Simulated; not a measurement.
# Dielectric function of CsCl

CsCl, cubic, space group Pm3̄m (No. 221), a = 4.123 Å. The response was computed with PBE, from independent transitions between the bands, on a mesh of 8 × 8 × 8 k-points with the bands interpolated in between, with Gaussian lines of 0.17 eV full width.

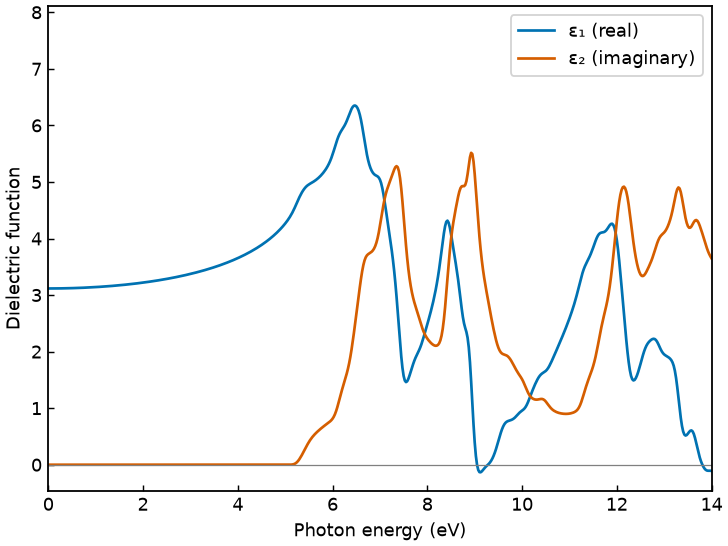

The curve of ε₁ starts from ε∞ = 3.12, which gives a refractive index of 1.77 for light well below the gap. ε₂ is largest at 8.9 eV (5.51) and almost as large at 7.4 eV, with further clear peaks at 12.1 and 13.3 eV. The smallest vertical gap is 5.27 eV; what little ε₂ shows below it comes from the line width.

No excitons are included, and in a crystal with so wide a gap they dominate the measured onset. Local fields are left out too. PBE as a rule gives too small a gap, so direct absorption probably starts at a higher energy in the real crystal.

Measured cost: 4.4 s on 4 threads of Intel Xeon Platinum 8375C at 2.90GHz (Ice Lake), shared host (SCF, optical response and bands, PBE, CsCl, 2 atoms, k-mesh 6×6×6, cutoff 420 eV, dense mesh 8×8×8).
